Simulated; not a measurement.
**Run report: CH4Cl2OSi, geometry relaxation**

The run: geometry relaxation of CH4Cl2OSi. Method and program: RKS PBE0-D4/def2-TZVP.

Figures and captions count atoms from 1; the log counts them from 0 in places.

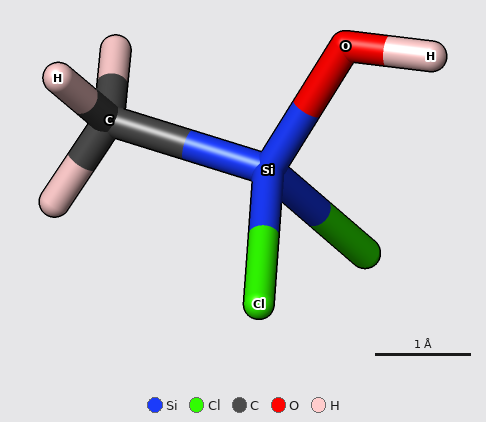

Figure 1. The starting structure (stick view, seen at a tilt).

**Input**
```yaml
crystal:
  periodic: [false, false, false]
  atoms:
    - {symbol: Si, position_ang: [-1.418707, 0.786155, -0.575384]}
    - {symbol: Cl, position_ang: [-1.262934, -1.144500, -1.258813]}
    - {symbol: Cl, position_ang: [-2.960998, 1.640658, -1.623150]}
    - {symbol: C, position_ang: [0.147799, 1.706325, -0.844086]}
    - {symbol: O, position_ang: [-1.759562, 0.784858, 1.014022]}
    - {symbol: H, position_ang: [0.960468, 1.227119, -0.294616]}
    - {symbol: H, position_ang: [0.402780, 1.723403, -1.904772]}
    - {symbol: H, position_ang: [0.040165, 2.734052, -0.491007]}
    - {symbol: H, position_ang: [-2.549890, 0.334419, 1.317188]}
basis:
  gaussian: {orbitals: def2-TZVP}
hamiltonian: {xc: pbe0, dispersion: d4}
relax: {f_tol: 0.005, max_steps: 200}
```

Run as:
```bash
dft run in.yaml --threads 4 --pin off --events-out ev --progress --plain --max-ram 66560MiB --backend cuda --devices 0, --max-vram 37GiB
```

**Log**
```
Functional definition: PBE0
  name "PBE0"
  cite "Adamo & Barone, J. Chem. Phys. 110, 6158 (1999) doi:10.1063/1.478522"
  cite "Perdew, Burke & Ernzerhof, Phys. Rev. Lett. 77, 3865 (1996) doi:10.1103/PhysRevLett.77.3865"
  parent pbe
  parameter a = 0.25
  parameter kappa = 0.804
  parameter beta = 0.06672455060314922
  exchange = (1 - a)*pbe_x(kappa = kappa, mu = beta*pi^2/3) + a*exact_x
  correlation = pbe_c(beta = beta)
1311 factors; their error is unknown
mean field evaluation 1: about -36055.7993 eV, gradient 6.8e1 eV
mean field evaluation 2: about -36047.3050 eV, gradient 9.4e1 eV
mean field evaluation 4: about -36064.3837 eV, gradient 3.6e0 eV
mean field evaluation 8: about -36064.4140 eV, gradient 6.1e-2 eV
mean field evaluation 16: about -36064.5217 eV, gradient 3.6e-5 eV
mean field -36064.52174558 eV, -1325.3467287394 hartree, gradient 3.6e-5 eV, S^2 0.000000; 0 other end points of the search recorded, 0 dependent functions left out
the calculation of the forces begins
reference -36064.52177518 eV, -1325.3467298269 hartree; 33, 33 occupied and 164, 164 virtual orbitals, 1311 factors
relax step   1: F+E_penalty+E_count = -36064.74418374 eV  Δ(F+E_penalty+E_count) = +0.000e0 eV  max|allowed force component| = 6.250e-2 eV/Å  Δτ_max = 0.0000 Å  (27 SCF iters, accepted)
these checks for a lower state are left out or cut short: starts, cluster_reference, orbital_swaps, neighbouring_geometries, increment
1311 factors; their error is unknown
mean field -36064.52182904 eV, -1325.3467318062 hartree, gradient 1.2e-5 eV, S^2 0.000000; 0 other end points of the search recorded, 0 dependent functions left out
the calculation of the forces begins
reference -36064.52185863 eV, -1325.3467328937 hartree; 33, 33 occupied and 164, 164 virtual orbitals, 1311 factors
relax step   2: F+E_penalty+E_count = -36064.74427803 eV  Δ(F+E_penalty+E_count) = -9.429e-5 eV  max|allowed force component| = 1.214e-2 eV/Å  Δτ_max = 0.0040 Å  (32 SCF iters, accepted)
these checks for a lower state are left out or cut short: starts, cluster_reference, orbital_swaps, neighbouring_geometries, increment
1311 factors; their error is unknown
mean field -36064.52184022 eV, -1325.3467322171 hartree, gradient 2.6e-5 eV, S^2 0.000000; 0 other end points of the search recorded, 0 dependent functions left out
the calculation of the forces begins
reference -36064.52186981 eV, -1325.3467333047 hartree; 33, 33 occupied and 164, 164 virtual orbitals, 1311 factors
relax step   3: F+E_penalty+E_count = -36064.74429509 eV  Δ(F+E_penalty+E_count) = -1.706e-5 eV  max|allowed force component| = 8.767e-3 eV/Å  Δτ_max = 0.0018 Å  (22 SCF iters, accepted)
these checks for a lower state are left out or cut short: starts, cluster_reference, orbital_swaps, neighbouring_geometries, increment
1311 factors; their error is unknown
mean field evaluation 32: about -36064.5218 eV, gradient 8.0e-2 eV
mean field -36064.52183596 eV, -1325.3467320605 hartree, gradient 9.7e-6 eV, S^2 0.000000; 0 other end points of the search recorded, 0 dependent functions left out
the calculation of the forces begins
reference -36064.52186555 eV, -1325.3467331482 hartree; 33, 33 occupied and 164, 164 virtual orbitals, 1311 factors
relax step   4: F+E_penalty+E_count = -36064.74428240 eV  Δ(F+E_penalty+E_count) = +1.269e-5 eV  max|allowed force component| = 2.756e-2 eV/Å  Δτ_max = 0.0010 Å  (23 SCF iters, rejected (line search))
these checks for a lower state are left out or cut short: starts, cluster_reference, orbital_swaps, neighbouring_geometries, increment
1311 factors; their error is unknown
mean field -36064.52185524 eV, -1325.3467327693 hartree, gradient 5.9e-6 eV, S^2 0.000000; 0 other end points of the search recorded, 0 dependent functions left out
the calculation of the forces begins
reference -36064.52188484 eV, -1325.3467338569 hartree; 33, 33 occupied and 164, 164 virtual orbitals, 1311 factors
relax step   5: F+E_penalty+E_count = -36064.74429837 eV  Δ(F+E_penalty+E_count) = -3.273e-6 eV  max|allowed force component| = 1.692e-3 eV/Å  Δτ_max = 0.0005 Å  (22 SCF iters, accepted)
```

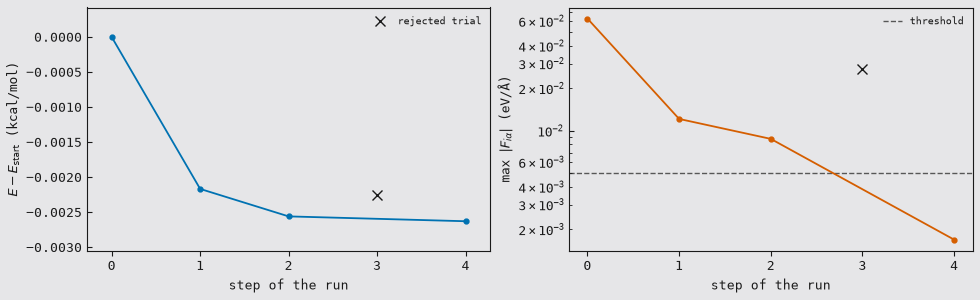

Figure 2. Progress of the relaxation, step by step (the first geometry is step 0 here and step 1 in the log). Over 4 geometry steps the energy falls by next to nothing (0.0 kcal/mol). The largest force component goes from 0.062 to 0.0017 eV/Å. The line search rejected the trial step at point 3 (counted from 0) and went back. No atom moves by more than 0.005 Å after the best rigid fit.

```
1311 factors; their error is unknown
mean field -36064.52185524 eV, -1325.3467327693 hartree, gradient 6.1e-6 eV, S^2 0.000000; 1 other end points of the search recorded, 0 dependent functions left out
the calculation of the forces begins
reference -36064.52188484 eV, -1325.3467338569 hartree; 33, 33 occupied and 164, 164 virtual orbitals, 1311 factors
Total energy: -36064.74432796 eV, -1325.3549084909 hartree
Atom 0 at    -1.419483     0.784072    -0.576769 Å, force    -0.000851     0.000097    -0.000516 eV/Å
Atom 1 at    -1.260945    -1.144512    -1.257964 Å, force     0.000221    -0.000168     0.000149 eV/Å
Atom 2 at    -2.961564     1.642263    -1.622741 Å, force    -0.000220    -0.000261     0.000669 eV/Å
Atom 3 at     0.147166     1.705852    -0.844108 Å, force     0.000344     0.000189    -0.000626 eV/Å
Atom 4 at    -1.758557     0.784777     1.013463 Å, force     0.000358    -0.000392     0.001337 eV/Å
Atom 5 at     0.959915     1.226609    -0.294477 Å, force    -0.000176    -0.000170     0.000159 eV/Å
Atom 6 at     0.402527     1.724059    -1.904673 Å, force     0.000308     0.000016     0.000249 eV/Å
Atom 7 at     0.039813     2.733306    -0.490311 Å, force    -0.000318    -0.000195     0.000272 eV/Å
Atom 8 at    -2.549752     0.336063     1.316962 Å, force     0.000332     0.000884    -0.001692 eV/Å
Dipole moment:     0.093009     0.077857     0.174368 e Å
```

**Trajectory as extended XYZ (Å, eV, eV/Å), 5 frames, from step=1 to step=5**
```
9
Properties=species:S:1:pos:R:3:forces:R:3 step=1 energy=-36064.74418
Si   -1.4187    0.7862   -0.5754   -0.0185  -0.0625  -0.0287
Cl   -1.2629   -1.1445   -1.2588    0.0055   0.0331   0.0163
Cl   -2.9610    1.6407   -1.6232   -0.0046   0.0127  -0.0007
C     0.1478    1.7063   -0.8441    0.0034   0.0087   0.0010
O    -1.7596    0.7849    1.0140    0.0074   0.0065   0.0123
H     0.9605    1.2271   -0.2946    0.0036   0.0002   0.0045
H     0.4028    1.7234   -1.9048   -0.0025   0.0009   0.0009
H     0.0402    2.7341   -0.4910    0.0051  -0.0004  -0.0007
H    -2.5499    0.3344    1.3172    0.0007   0.0009  -0.0050
9
Properties=species:S:1:pos:R:3:forces:R:3 step=2 energy=-36064.74428
Si   -1.4197    0.7845   -0.5767    0.0002  -0.0106  -0.0096
Cl   -1.2593   -1.1448   -1.2570   -0.0056   0.0093  -0.0002
Cl   -2.9610    1.6444   -1.6225    0.0002  -0.0060  -0.0001
C     0.1468    1.7056   -0.8442    0.0041   0.0060  -0.0002
O    -1.7590    0.7847    1.0131   -0.0011   0.0013   0.0121
H     0.9595    1.2265   -0.2945    0.0010  -0.0007   0.0009
H     0.4020    1.7232   -1.9048    0.0011   0.0010  -0.0005
H     0.0395    2.7333   -0.4909    0.0010  -0.0006  -0.0007
H    -2.5495    0.3351    1.3170   -0.0009   0.0003  -0.0017
9
Properties=species:S:1:pos:R:3:forces:R:3 step=3 energy=-36064.74429
Si   -1.4195    0.7843   -0.5766   -0.0016  -0.0018  -0.0056
Cl   -1.2607   -1.1443   -1.2577    0.0000  -0.0020  -0.0011
Cl   -2.9613    1.6426   -1.6227   -0.0016   0.0002  -0.0005
C     0.1471    1.7058   -0.8441    0.0018   0.0025  -0.0001
O    -1.7589    0.7847    1.0133    0.0014   0.0016   0.0088
H     0.9599    1.2267   -0.2945    0.0004  -0.0003   0.0006
H     0.4023    1.7237   -1.9047    0.0005   0.0002  -0.0001
H     0.0398    2.7334   -0.4906    0.0001  -0.0005   0.0001
H    -2.5497    0.3356    1.3171   -0.0011   0.0001  -0.0019
9
Properties=species:S:1:pos:R:3:forces:R:3 step=4 energy=-36064.74428 accepted=F
Si   -1.4196    0.7843   -0.5767    0.0007   0.0010   0.0061
Cl   -1.2607   -1.1442   -1.2580   -0.0013  -0.0011   0.0013
Cl   -2.9611    1.6427   -1.6232   -0.0018  -0.0007   0.0016
C     0.1470    1.7057   -0.8441    0.0024   0.0012  -0.0006
O    -1.7585    0.7854    1.0139   -0.0276  -0.0179   0.0021
H     0.9598    1.2265   -0.2944   -0.0010   0.0006  -0.0008
H     0.4022    1.7237   -1.9048    0.0007   0.0001   0.0011
H     0.0397    2.7333   -0.4905    0.0003   0.0000   0.0003
H    -2.5497    0.3351    1.3171    0.0276   0.0168  -0.0111
9
Properties=species:S:1:pos:R:3:forces:R:3 step=5 energy=-36064.74430
Si   -1.4195    0.7841   -0.5768   -0.0009   0.0001  -0.0005
Cl   -1.2609   -1.1445   -1.2580    0.0002  -0.0002   0.0001
Cl   -2.9616    1.6423   -1.6227   -0.0002  -0.0003   0.0007
C     0.1472    1.7059   -0.8441    0.0003   0.0002  -0.0006
O    -1.7586    0.7848    1.0135    0.0004  -0.0004   0.0013
H     0.9599    1.2266   -0.2945   -0.0002  -0.0002   0.0002
H     0.4025    1.7241   -1.9047    0.0003   0.0000   0.0002
H     0.0398    2.7333   -0.4903   -0.0003  -0.0002   0.0003
H    -2.5498    0.3361    1.3170    0.0003   0.0009  -0.0017
```

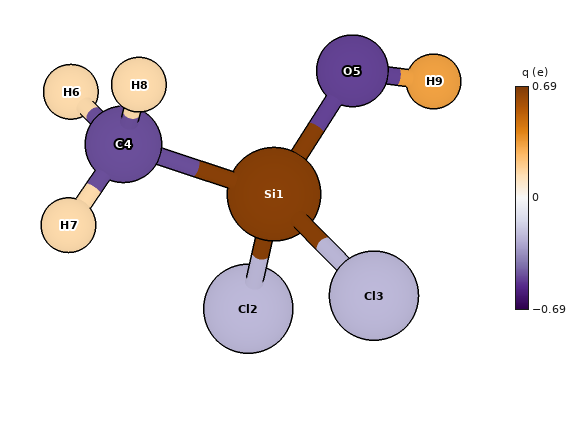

Figure 3. Mulliken charges, as the colour of each atom (ball-and-stick view, seen at a tilt; atoms are numbered from 1 in the order of the input; Mulliken charges depend strongly on the basis). By element: Si +0.66, Cl −0.24 to −0.23, C −0.48, O −0.50 and H +0.15 to +0.33 e.

**Results in brief**

| quantity | value |
| --- | --- |
| outcome | converged |
| total energy | −36064.7443 eV |
| mean-field energy | −36064.5219 eV |
| dispersion energy | −0.2224 eV |
| SCF solution under orbital rotations | stable |
| largest force (length of the vector) at the end | 0.002 eV/Å |
| dipole moment | 1.02 D |
| hardware | 4 CPU threads and a GPU, shared host |
| wall time | 17 s (CPU time 21 s) |
| peak memory | 0.87 GiB |

Hardware: one NVIDIA H100 GPU, with 4 threads of AMD EPYC 7R13. The machine and GPU were shared, and the program was a development build.
